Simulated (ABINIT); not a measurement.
System: Ag, space group Fm-3m (No. 225).

Input file:
```
# Datasets: one volume each
ndtset 7
getwfk -1
scalecart1 3*0.9795861087
scalecart2 3*0.9864848297
scalecart3 3*0.9932883884
scalecart4 3*1.0000000000
scalecart5 3*1.0066227096
scalecart6 3*1.0131594038
scalecart7 3*1.0196128224

# Pseudopotentials
pp_dirpath "./"
pseudos "Ag.upf"

# Structure
acell 5.4592009917 5.4592009917 5.4592009917
rprim
     0.0000000000     0.7071067812     0.7071067812
     0.7071067812     0.0000000000     0.7071067812
     0.7071067812     0.7071067812     0.0000000000
ntypat 1
znucl 47
natom 1
typat 1
xred
     0.0000000000     0.0000000000     0.0000000000

# Plane-wave basis
ecut 1115.666836 eV

# k points
kptopt 1
ngkpt 11 11 11
nshiftk 1
shiftk 0.0 0.0 0.0

# Exchange and correlation
ixc 11

# Bands and occupations
nband 14
occopt 3
tsmear 0.00183747

# SCF cycle
nstep 100
tolvrs 1.0e-10

# Output
iomode 3
prtwf 1
prtden 0
prteig 0
prtebands 0
enunit 1
```

Launched with:
```bash
abinit run.abi > log 2>&1
```

Computed with ABINIT 10.8.3: plane-wave DFT, no spin polarisation; energies at scaled volumes of the given cell, shape and fractions fixed, counted from the fit's minimum, third-order Birch-Murnaghan fit. Level: PBE.

- k mesh: 11×11×11
- occupations: Fermi–Dirac
- smearing width: 0.05 eV
- potentials: PseudoDojo NC SR PBE v0.5 standard
- wave cutoff: 1116 eV

Predict the energy and pressure against volume. The volume takes the values 16.03, 16.37, 16.71, 17.05, 17.39, 17.73, 18.07 Å³/atom.

A third-order Birch–Murnaghan fit gives V0 = 17.79 Å³/atom, B0 = 90.1 GPa and B′ = 6.2. The energy is 63.38 meV/atom at volume 16.03 Å³/atom and 1.17 meV/atom at 18.07 Å³/atom; the lowest computed point is at volume 17.73 Å³/atom (0.07 meV/atom), and no other minimum shows. The pressure falls from 12.79 GPa at volume 16.03 Å³/atom to −1.50 GPa at 18.07 Å³/atom, and changes sign near 17.76 Å³/atom.

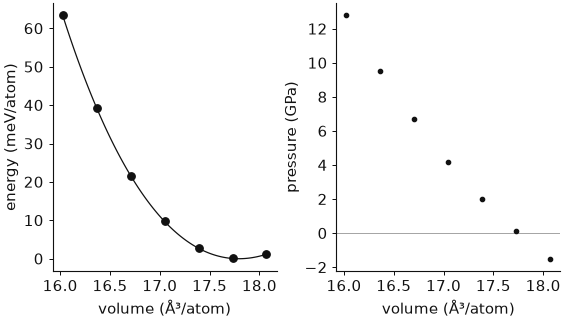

Note: pressures at fixed basis lie under the slope of the energies.

Time and hardware: the PBE equation of state behind this took 2.6 min (wall time) on one thread of Arm Neoverse V2. The host was shared, so the time is rough.
